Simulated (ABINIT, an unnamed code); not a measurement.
# Quasiparticle gap of Li2HN (R3m) in ABINIT, part 2 of 3

How does a plane-wave GW calculation on Li2HN (R3m) run from the first input to the gap?

ABINIT 10.8.3.22 (patched build); PBEsol and many-body steps on it, plane waves. Known limits of the many-body steps: not at the basis limit; coarse k mesh.

So far. Step 2 (Ground state): The gap is direct, at Γ.

## Step 3: Bands along the symmetry lines

Level of this step: DFT, PBEsol, plane waves, norm-conserving pseudopotentials (ABINIT).

The cheap functional maps the bands first; the places of the edges decide which points the dearer methods must see.

Contents of run.abi:

```
acell 3*1.0 Angstrom
rprim 
  1.801550854310 1.040125870694 3.032341226900
  -1.801550854310 1.040125870694 3.032341226900
  0.000000000000 -2.080251741389 3.032341226900
ntypat 3
znucl 3 1 7
natom 4
typat 1 1 2 3
xred 
  0.282210000000 0.282210000000 0.282210000000
  0.747246000000 0.747246000000 0.747246000000
  0.088517000000 0.088517000000 0.088517000000
  0.975026000000 0.975026000000 0.975026000000
pp_dirpath "pseudos"
pseudos "Li.upf, H.upf, N.upf"
ecut 36
iscf -2
irdden 1
kptopt 0
nkpt 59
kpt 
  0.00000000 0.00000000 0.00000000
  -0.06250000 -0.06250000 -0.06250000
  -0.12500000 -0.12500000 -0.12500000
  -0.18750000 -0.18750000 -0.18750000
  -0.25000000 -0.25000000 -0.25000000
  -0.31250000 -0.31250000 -0.31250000
  -0.37500000 -0.37500000 -0.37500000
  -0.43750000 -0.43750000 -0.43750000
  -0.50000000 -0.50000000 -0.50000000
  -0.50000000 -0.46813804 -0.53186197
  -0.50000000 -0.43627607 -0.56372393
  -0.50000000 -0.40441410 -0.59558590
  -0.50000000 -0.37255214 -0.62744786
  -0.50000000 -0.34069017 -0.65930983
  -0.50000000 -0.30882821 -0.69117179
  -0.50000000 -0.27696624 -0.72303376
  -0.50000000 -0.24510428 -0.75489572
  -0.24510428 0.24510428 -0.50000000
  -0.21446624 0.21446624 -0.50000000
  -0.18382821 0.18382821 -0.50000000
  -0.15319018 0.15319018 -0.50000000
  -0.12255214 0.12255214 -0.50000000
  -0.09191410 0.09191410 -0.50000000
  -0.06127607 0.06127607 -0.50000000
  -0.03063804 0.03063804 -0.50000000
  0.00000000 0.00000000 -0.50000000
  0.00000000 0.00000000 -0.43750000
  0.00000000 0.00000000 -0.37500000
  0.00000000 0.00000000 -0.31250000
  0.00000000 0.00000000 -0.25000000
  0.00000000 0.00000000 -0.18750000
  0.00000000 0.00000000 -0.12500000
  0.00000000 0.00000000 -0.06250000
  0.00000000 0.00000000 0.00000000
  0.00000000 0.04656902 -0.04656902
  0.00000000 0.09313803 -0.09313803
  0.00000000 0.13970705 -0.13970705
  0.00000000 0.18627607 -0.18627607
  0.00000000 0.23284509 -0.23284509
  0.00000000 0.27941410 -0.27941410
  0.00000000 0.32598312 -0.32598312
  0.00000000 0.37255214 -0.37255214
  -0.37255214 0.00000000 -0.62744786
  -0.38848312 0.00000000 -0.61151688
  -0.40441410 0.00000000 -0.59558589
  -0.42034509 0.00000000 -0.57965491
  -0.43627607 0.00000000 -0.56372393
  -0.45220705 0.00000000 -0.54779295
  -0.46813804 0.00000000 -0.53186197
  -0.48406902 0.00000000 -0.51593098
  -0.50000000 0.00000000 -0.50000000
  -0.43750000 0.00000000 -0.43750000
  -0.37500000 0.00000000 -0.37500000
  -0.31250000 0.00000000 -0.31250000
  -0.25000000 0.00000000 -0.25000000
  -0.18750000 0.00000000 -0.18750000
  -0.12500000 0.00000000 -0.12500000
  -0.06250000 0.00000000 -0.06250000
  0.00000000 0.00000000 0.00000000
istwfk *1
nband 13
nbdbuf 2
tolwfr 1e-08
nstep 40
prtwf 0
prtvol 0
indata_prefix "in"
outdata_prefix "out"
tmpdata_prefix "tmp"
```

The run is started by

```sh
> abinit run.abi > log
```

Numbers of over 12 decimals in the logs are rounded to 6 here.

The log of the run:

```text
.Version 10.8.3.22 of ABINIT. v10.8.2 released Aug 2026.

 Symmetries : space group R3 m (#160); Bravais hR (rhombohedral)
[... echo of the input left out ...]
== DATASET  1 ==================================================================
-   mpi_nproc: 1, omp_nthreads: -1 (-1 if OMP is not activated)

--- !DatasetInfo
iteration_state: {dtset: 1, }
dimensions: {natom: 4, nkpt: 59, mband: 13, nsppol: 1, nspinor: 1, nspden: 1, mpw: 2397, }
cutoff_energies: {ecut:  36.0, pawecutdg:  -1.0, }
electrons: {nelect:   1.20000000E+01, charge:   0.00000000E+00, occopt:   1.00000000E+00, tsmear:   1.00000000E-02, }

 Real(R)+Recip(G) space primitive vectors, cartesian coordinates (Bohr,Bohr^-1):
 R(1)=  3.4044377  1.9655530  5.7302944  G(1)=  0.1468671  0.0847938  0.0581704
 R(2)= -3.4044377  1.9655530  5.7302944  G(2)= -0.1468671  0.0847938  0.0581704
 R(3)=  0.0000000 -3.9311061  5.7302944  G(3)=  0.0000000 -0.1695876  0.0581704
 Unit cell volume ucvol=  2.3006913E+02 bohr^3
 Angles (23,13,12)=  5.86694919E+01  5.86694919E+01  5.86694919E+01 degrees

 getcut: wavevector=  0.0000  0.0000  0.0000  ngfft=  40  40  40
         ecut(hartree)=     36.000   => boxcut(ratio)=   2.13203

--- Pseudopotential description ------------------------------------------------
- Li Generated using ONCVPSP code by D. R. Hamann
-  3.00000   3.00000  180301                  znucl, zion, pspdat
12 -116133 1 -1 1944                          pspcod,pspxc,lmax,lloc,mmax
     nproj     2     2
  pspatm : epsatm=    2.60875052
         --- l  ekb(1:nproj) -->
             0   -4.855856   -1.482423
             1   -2.171544   -0.427615
 pspatm: atomic psp has been read  and splines computed

- H Generated using ONCVPSP code by D. R. Hamann
-  1.00000   1.00000  180301                  znucl, zion, pspdat
12 -116133 1 -1 1180                          pspcod,pspxc,lmax,lloc,mmax
     nproj     2     1
  pspatm : epsatm=    0.35585368
         --- l  ekb(1:nproj) -->
             0   -1.674911   -0.523609
             1   -0.494138
 pspatm: atomic psp has been read  and splines computed

- N Generated using ONCVPSP code by D. R. Hamann
-  7.00000   5.00000  180301                  znucl, zion, pspdat
12 -116133 1 -1 1058                          pspcod,pspxc,lmax,lloc,mmax
     nproj     2     2
  pspatm : epsatm=    5.26508482
         --- l  ekb(1:nproj) -->
[...]
pspatm: atomic psp has been read  and splines computed

--------------------------------------------------------------------------------

================================================================================
 prteigrs : about to open file out_EIG
 Non-SCF case, kpt    1 (  0.00000  0.00000  0.00000), residuals and eigenvalues=
  2.21E-09  1.22E-09  6.17E-09  7.02E-09  2.55E-09  2.21E-09  7.52E-10  9.70E-09
  3.50E-09  5.39E-09  8.92E-09  9.73E-06  3.23E-06
[...]
5.2883E-01
[...]
Non-SCF case, kpt   58 ( -0.06250  0.00000 -0.06250), residuals and eigenvalues=
[...]
5.9093E-01
 Non-SCF case, kpt   59 (  0.00000  0.00000  0.00000), residuals and eigenvalues=
[...]
-1.5718E+00 -1.5532E+00 -4.6941E-01 -7.3021E-02  4.9400E-02  4.9400E-02
  1.3791E-01  2.9872E-01  3.5912E-01  3.5912E-01  5.2063E-01  5.8293E-01
  5.8293E-01

--- !ResultsGS
iteration_state: {dtset: 1, }
comment   : Summary of ground state results
lattice_vectors:
- [  3.4044377,   1.9655530,   5.7302944, ]
- [ -3.4044377,   1.9655530,   5.7302944, ]
- [  0.0000000,  -3.9311061,   5.7302944, ]
lattice_lengths: [   6.94909,    6.94909,    6.94909, ]
lattice_angles: [ 58.669,  58.669,  58.669, ] # degrees, (23, 13, 12)
lattice_volume:   2.3006913E+02
convergence: {deltae:  0.000E+00, res2:  0.000E+00, residm:  9.987E-09, diffor:  0.000E+00, }
etotal    :  -2.52857772E+01
entropy   :   0.00000000E+00
fermie    :   4.93996043E-02
cartesian_stress_tensor: null
pressure_GPa: null
xred      :
- [  2.8221E-01,   2.8221E-01,   2.8221E-01, Li]
- [  7.4725E-01,   7.4725E-01,   7.4725E-01, Li]
- [  8.8517E-02,   8.8517E-02,   8.8517E-02,  H]
- [  9.7503E-01,   9.7503E-01,   9.7503E-01,  N]
cartesian_forces: null
force_length_stats: {min: null, max: null, mean: null, }

 Integrated electronic density in atomic spheres:
 ------------------------------------------------
 Atom  Sphere_radius  Integrated_density
[...]
================================================================================

 ----iterations are completed or convergence reached----

 Mean square residual over all n,k,spin=   40.678E-10; max=  99.874E-10
 reduced coordinates (array xred) for    4 atoms
[...]
0.088517000000      0.088517000000      0.088517000000
       0.975026000000      0.975026000000      0.975026000000

 cartesian coordinates (angstrom) at end:
    1      0.000000    -2.8e-13     2.567271
    2     -0.000000    -7.5e-13     6.797715
    3      0.000000    -9e-14     0.805241
    4     -0.000000    -9.7e-13     8.869835
 length scales=  1.889726125908  1.889726125908  1.889726125908 bohr
              =  1.000000000000  1.000000000000  1.000000000000 angstroms
 prteigrs : about to open file out_EIG
 Eigenvalues (hartree) for nkpt=  59  k points:
 kpt#   1, nband= 13, wtk=  1.00000, kpt=  0.0000  0.0000  0.0000 (reduced coord)
[...]
kpt#   2, nband= 13, wtk=  1.00000, kpt= -0.0625 -0.0625 -0.0625 (reduced coord)
[...]
kpt#   3, nband= 13, wtk=  1.00000, kpt= -0.1250 -0.1250 -0.1250 (reduced coord)
[...]
kpt#  58, nband= 13, wtk=  1.00000, kpt= -0.0625  0.0000 -0.0625 (reduced coord)
  -1.57182   -1.55321   -0.46887   -0.07562    0.04474    0.04694    0.14428    0.29946
   0.36175    0.36275    0.50239    0.55894    0.59093
 kpt#  59, nband= 13, wtk=  1.00000, kpt=  0.0000  0.0000  0.0000 (reduced coord)
  -1.57185   -1.55320   -0.46941   -0.07302    0.04940    0.04940    0.13791    0.29872
   0.35912    0.35912    0.52063    0.58293    0.58293

== END DATASET(S) ==============================================================
================================================================================

 -outvars: echo values of variables after computation  --------
            nband          13
             nkpt          59
          spgroup         160
 [... the other variables as echoed above ...]

 Calculation completed.
```

This step gave:

| Property | Result |
| --- | --- |
| gap | 2.408 eV |
| k of the valence top | 0, 0, 0 |
| k of the conduction bottom | 0, 0, 0 |
| least direct gap | 2.408 eV |

The gap is 2.408 eV, as in the run before at this level.

Electronic bands along the path, in eV, zero at the top of the highest filled band; v1 is the highest filled band, c1 the lowest empty one:

```csv
point,v4,v3,v2,v1,c1,c2,c3,c4
Γ,-14.12,-3.33,0.00,0.00,2.41,6.78,8.43,8.43
T,-13.68,-5.90,-0.43,-0.43,5.62,7.23,8.48,8.48
H2,-13.70,-4.77,-1.92,-1.48,4.54,6.78,9.43,10.14
jump to H0,-13.70,-4.77,-1.92,-1.48,4.54,6.78,9.43,10.14
L,-13.83,-4.23,-2.23,-0.53,4.68,6.94,8.20,8.45
Γ,-14.12,-3.33,0.00,0.00,2.41,6.78,8.43,8.43
S0,-13.73,-4.49,-2.15,-1.35,3.88,7.26,9.85,10.29
jump to S2,-13.73,-4.49,-2.15,-1.35,3.88,7.26,9.85,10.29
F,-13.71,-4.73,-1.61,-1.43,2.77,7.70,10.20,10.58
Γ,-14.12,-3.33,0.00,0.00,2.41,6.78,8.43,8.43
```

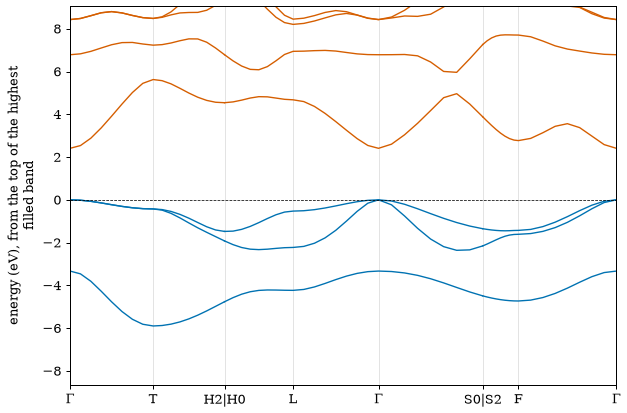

Electronic bands along the path; lines of filled and empty bands in two colours.

## Step 4: Empty states on the mesh, 4×4×4 mesh, 91 bands

The sums over transitions need many empty states on a uniform mesh; this step solves for them.

Contents of run.abi:

```
acell 3*1.0 Angstrom
rprim 
  1.801550854310 1.040125870694 3.032341226900
  -1.801550854310 1.040125870694 3.032341226900
  0.000000000000 -2.080251741389 3.032341226900
ntypat 3
znucl 3 1 7
natom 4
typat 1 1 2 3
xred 
  0.282210000000 0.282210000000 0.282210000000
  0.747246000000 0.747246000000 0.747246000000
  0.088517000000 0.088517000000 0.088517000000
  0.975026000000 0.975026000000 0.975026000000
pp_dirpath "pseudos"
pseudos "Li.upf, H.upf, N.upf"
ecut 36
ngkpt 4 4 4
nshiftk 1
shiftk 0 0 0
kptopt 1
chksymbreak 0
iscf -2
irdden 1
istwfk *1
nband 91
nbdbuf 8
tolwfr 1e-09
nstep 60
prtvol 0
indata_prefix "in"
outdata_prefix "out"
tmpdata_prefix "tmp"
```

The run is started by

```sh
> abinit run.abi > log
```

The log of the run:

```text
.Version 10.8.3.22 of ABINIT. v10.8.2 released Aug 2026.

 Symmetries : space group R3 m (#160); Bravais hR (rhombohedral)
[... echo of the input left out ...]
== DATASET  1 ==================================================================
-   mpi_nproc: 1, omp_nthreads: -1 (-1 if OMP is not activated)

--- !DatasetInfo
iteration_state: {dtset: 1, }
dimensions: {natom: 4, nkpt: 13, mband: 91, nsppol: 1, nspinor: 1, nspden: 1, mpw: 2393, }
cutoff_energies: {ecut:  36.0, pawecutdg:  -1.0, }
electrons: {nelect:   1.20000000E+01, charge:   0.00000000E+00, occopt:   1.00000000E+00, tsmear:   1.00000000E-02, }

 Real(R)+Recip(G) space primitive vectors, cartesian coordinates (Bohr,Bohr^-1):
 R(1)=  3.4044377  1.9655530  5.7302944  G(1)=  0.1468671  0.0847938  0.0581704
 R(2)= -3.4044377  1.9655530  5.7302944  G(2)= -0.1468671  0.0847938  0.0581704
 R(3)=  0.0000000 -3.9311061  5.7302944  G(3)=  0.0000000 -0.1695876  0.0581704
 Unit cell volume ucvol=  2.3006913E+02 bohr^3
 Angles (23,13,12)=  5.86694919E+01  5.86694919E+01  5.86694919E+01 degrees

 getcut: wavevector=  0.0000  0.0000  0.0000  ngfft=  40  40  40
         ecut(hartree)=     36.000   => boxcut(ratio)=   2.13203

--- Pseudopotential description ------------------------------------------------
- Li Generated using ONCVPSP code by D. R. Hamann
-  3.00000   3.00000  180301                  znucl, zion, pspdat
12 -116133 1 -1 1944                          pspcod,pspxc,lmax,lloc,mmax
     nproj     2     2
  pspatm : epsatm=    2.60875052
         --- l  ekb(1:nproj) -->
             0   -4.855856   -1.482423
             1   -2.171544   -0.427615
 pspatm: atomic psp has been read  and splines computed

- H Generated using ONCVPSP code by D. R. Hamann
-  1.00000   1.00000  180301                  znucl, zion, pspdat
12 -116133 1 -1 1180                          pspcod,pspxc,lmax,lloc,mmax
     nproj     2     1
  pspatm : epsatm=    0.35585368
         --- l  ekb(1:nproj) -->
             0   -1.674911   -0.523609
             1   -0.494138
 pspatm: atomic psp has been read  and splines computed

- N Generated using ONCVPSP code by D. R. Hamann
-  7.00000   5.00000  180301                  znucl, zion, pspdat
12 -116133 1 -1 1058                          pspcod,pspxc,lmax,lloc,mmax
     nproj     2     2
  pspatm : epsatm=    5.26508482
         --- l  ekb(1:nproj) -->
[...]
pspatm: atomic psp has been read  and splines computed

--------------------------------------------------------------------------------

================================================================================
 prteigrs : about to open file out_EIG
 Non-SCF case, kpt    1 (  0.00000  0.00000  0.00000), residuals and eigenvalues=
  8.81E-11  7.35E-11  7.82E-10  1.57E-10  1.10E-10  4.75E-11  8.60E-10  1.95E-11
  3.28E-11  5.22E-11  2.64E-11  1.62E-11  3.48E-11  2.18E-11  2.84E-11  7.44E-11
  6.55E-10  4.91E-10  9.53E-10  9.53E-11  9.20E-11  5.11E-11  5.98E-10  5.52E-11
[...]
-1.5718E+00 -1.5532E+00 -4.6941E-01 -7.3021E-02  4.9400E-02  4.9400E-02
  1.3791E-01  2.9872E-01  3.5912E-01  3.5912E-01  5.2063E-01  5.8293E-01
  5.8293E-01  6.0025E-01  6.0025E-01  7.2779E-01  8.6037E-01  8.8420E-01
[...]
3.5682E+00  3.6029E+00  3.6029E+00  3.6182E+00  3.6182E+00  3.6668E+00
  3.6807E+00  3.6807E+00  3.7299E+00  3.7299E+00  3.7337E+00  3.7515E+00
  3.7785E+00
 prteigrs : prtvol=0 or 1, do not print more k-points.

--- !ResultsGS
iteration_state: {dtset: 1, }
comment   : Summary of ground state results
lattice_vectors:
- [  3.4044377,   1.9655530,   5.7302944, ]
- [ -3.4044377,   1.9655530,   5.7302944, ]
- [  0.0000000,  -3.9311061,   5.7302944, ]
lattice_lengths: [   6.94909,    6.94909,    6.94909, ]
lattice_angles: [ 58.669,  58.669,  58.669, ] # degrees, (23, 13, 12)
lattice_volume:   2.3006913E+02
convergence: {deltae:  0.000E+00, res2:  0.000E+00, residm:  9.894E-10, diffor:  0.000E+00, }
etotal    :  -2.52857772E+01
entropy   :   0.00000000E+00
fermie    :   4.93996043E-02
cartesian_stress_tensor: null
pressure_GPa: null
xred      :
- [  2.8221E-01,   2.8221E-01,   2.8221E-01, Li]
- [  7.4725E-01,   7.4725E-01,   7.4725E-01, Li]
- [  8.8517E-02,   8.8517E-02,   8.8517E-02,  H]
- [  9.7503E-01,   9.7503E-01,   9.7503E-01,  N]
cartesian_forces: null
force_length_stats: {min: null, max: null, mean: null, }

 Integrated electronic density in atomic spheres:
 ------------------------------------------------
 Atom  Sphere_radius  Integrated_density
[...]
================================================================================

 ----iterations are completed or convergence reached----

 Mean square residual over all n,k,spin=   29.055E-11; max=  98.935E-11
 reduced coordinates (array xred) for    4 atoms
[...]
0.975026000000      0.975026000000      0.975026000000

 cartesian coordinates (angstrom) at end:
    1      0.000000    -2.8e-13     2.567271
    2     -0.000000    -7.5e-13     6.797715
    3      0.000000    -9e-14     0.805241
    4     -0.000000    -9.7e-13     8.869835
 length scales=  1.889726125908  1.889726125908  1.889726125908 bohr
              =  1.000000000000  1.000000000000  1.000000000000 angstroms
 prteigrs : about to open file out_EIG
 Eigenvalues (hartree) for nkpt=  13  k points:
 kpt#   1, nband= 91, wtk=  0.01563, kpt=  0.0000  0.0000  0.0000 (reduced coord)
[...]
3.38784    3.46328    3.47474    3.47474    3.55878    3.55878    3.56822    3.60286
   3.60286    3.61822    3.61822    3.66678    3.68075    3.68075    3.72990    3.72993
   3.73372    3.75151    3.77851
 prteigrs : prtvol=0 or 1, do not print more k-points.

== END DATASET(S) ==============================================================
================================================================================

 -outvars: echo values of variables after computation  --------
            nband          91
             nkpt          13
          spgroup         160
 [... the other variables as echoed above ...]

 Calculation completed.
```

This step gave:

```yaml
gap: 2.408 eV
k_of_the_valence_top: 0, 0, 0
k_of_the_conduction_bottom: 0, 0, 0
least_direct_gap: 2.408 eV
k_points_computed: 13
lowest_point_of_the_top_converged_band_above_the_valence_top: 89.4855 eV
```

On this mesh the gap is 2.408 eV.

## Step 5: Screening, 4×4×4 mesh, 83 bands, screening to 176.9 eV

The RPA dielectric matrix is built and inverted for each q.

This step: RPA screening on PBEsol, plane waves, norm-conserving pseudopotentials.

run.abi: that of step 4 with these lines changed.

```diff
@@ -22,10 +22,11 @@
 chksymbreak 0
-iscf -2
-irdden 1
 istwfk *1
-nband 91
-nbdbuf 8
-tolwfr 1e-09
-nstep 60
-prtvol 0
+occopt 1
+irdwfk 1
+optdriver 3
+nband 83
+ecuteps 6.5
+inclvkb 2
+awtr 1
+symchi 1
 indata_prefix "in"
```

The run is started by

```sh
> abinit run.abi > log
```

The log of the run:

```text
.Version 10.8.3.22 of ABINIT. v10.8.2 released Aug 2026.

 Symmetries : space group R3 m (#160); Bravais hR (rhombohedral)
[... echo of the input left out ...]
== DATASET  1 ==================================================================
-   mpi_nproc: 1, omp_nthreads: -1 (-1 if OMP is not activated)

--- !DatasetInfo
iteration_state: {dtset: 1, }
dimensions: {natom: 4, nkpt: 13, mband: 83, nsppol: 1, nspinor: 1, nspden: 1, mpw: 2393, }
cutoff_energies: {ecut:  36.0, pawecutdg:  -1.0, }
electrons: {nelect:   1.20000000E+01, charge:   0.00000000E+00, occopt:   1.00000000E+00, tsmear:   1.00000000E-02, }

 SCREENING: Calculation of the susceptibility and dielectric matrices

 Based on a program developped by R.W. Godby, V. Olevano, G. Onida, and L. Reining.
 Incorporated in ABINIT by V. Olevano, G.-M. Rignanese, and M. Torrent.
.Using double precision arithmetic ; gwpc =  8

[... cell and pseudopotentials left out ...]
--------------------------------------------------------------------------------

 ==== K-mesh for the wavefunctions ====
 Number of points in the irreducible wedge :    13
[... list of points left out ...]
 Together with  6 symmetry operations and time-reversal symmetry
 yields    64 points in the full Brillouin Zone.

 ==== Q-mesh for the screening function ====
 Number of points in the irreducible wedge :    13
[... list of points left out ...]
 Together with  6 symmetry operations and time-reversal symmetry
 yields    64 points in the full Brillouin Zone.

 setmesh: FFT mesh size selected  =    27x   27x   27
          total number of points  =        19683

 vcoul_init : cutoff-mode = AUXILIARY_FUNCTION
 q-points for optical limit:   1
     1)      0.000010    0.000020    0.000030

- screening: taking advantage of time-reversal symmetry
- Maximum band index for partially occupied states nbvw = 6
- Remaining bands to be divided among processors   nbcw = 77
- Number of bands treated by each node ~77

 Number of electrons calculated from density =   12.0000; Expected =   12.0000
 average of density, n =  0.052158
 r_s =    1.6603
 omega_plasma =   22.0301 [eV]

 calculating chi0 at frequencies [eV] :
  1    0.000000E+00    0.000000E+00
  2    0.000000E+00    2.203013E+01

--------------------------------------------------------------------------------
  q-point number  1        q = ( 0.000000, 0.000000, 0.000000) [r.l.u.]
--------------------------------------------------------------------------------
[... chi0 elements left out ...]
 For q-point:  0.000010 0.000020 0.000030
  dielectric constant =   3.6308
  dielectric constant without local fields =   4.1609

  Average fulfillment of the sum rule on Im[epsilon] for q-point    1 :     75.20  [%]
[... wings left out ...]
  q-point number  2        q = ( 0.250000, 0.000000, 0.000000) [r.l.u.]
--------------------------------------------------------------------------------
[... chi0 elements left out ...]
  Average fulfillment of the sum rule on Im[epsilon] for q-point    2 :     85.50  [%]

 [... 11 further q-points ...]
```

Numbers from this step:

```yaml
eps_infinity_with_local_fields_on_this_mesh_along_the_program_s_q_direction: 3.631
the_same_without_local_fields: 4.161
plasma_frequency: 22.03 eV
plane_waves_in_the_screening_matrix: 169
```

Local fields lower ε∞ by 13 %. On a Γ-centred mesh this coarse the value itself is usually too large, while a short band sum pulls it down.

(Part 2 of 3 ends here.)

[Paths, hosts, dates, memory and timing lines, banners, echoed tables and standing remarks are left out of the program output.]

[Logs are printed without paths, hosts, clocks, repeated set-up lines and the standing remarks that a program may print on its own settings, such as how far it seeks lower states.]

[Runs of the session that timed out or met a known fault of the program may be left out.]

[Hosts, paths, dates, database ids (printed as entryN), source tags and the programs' standing remarks are cut or masked in the printed files.]

[G0W0 gaps are taken among the corrected bands and points alone; a level outside them can change the order at an edge.]

[Where the unnamed code stands beside ABINIT at settings called matched, ABINIT's density can come from a denser mesh and the files from another edition; pairs whose starting gaps differed by over 0.03 eV were left out, so agreement reads better than it is.]
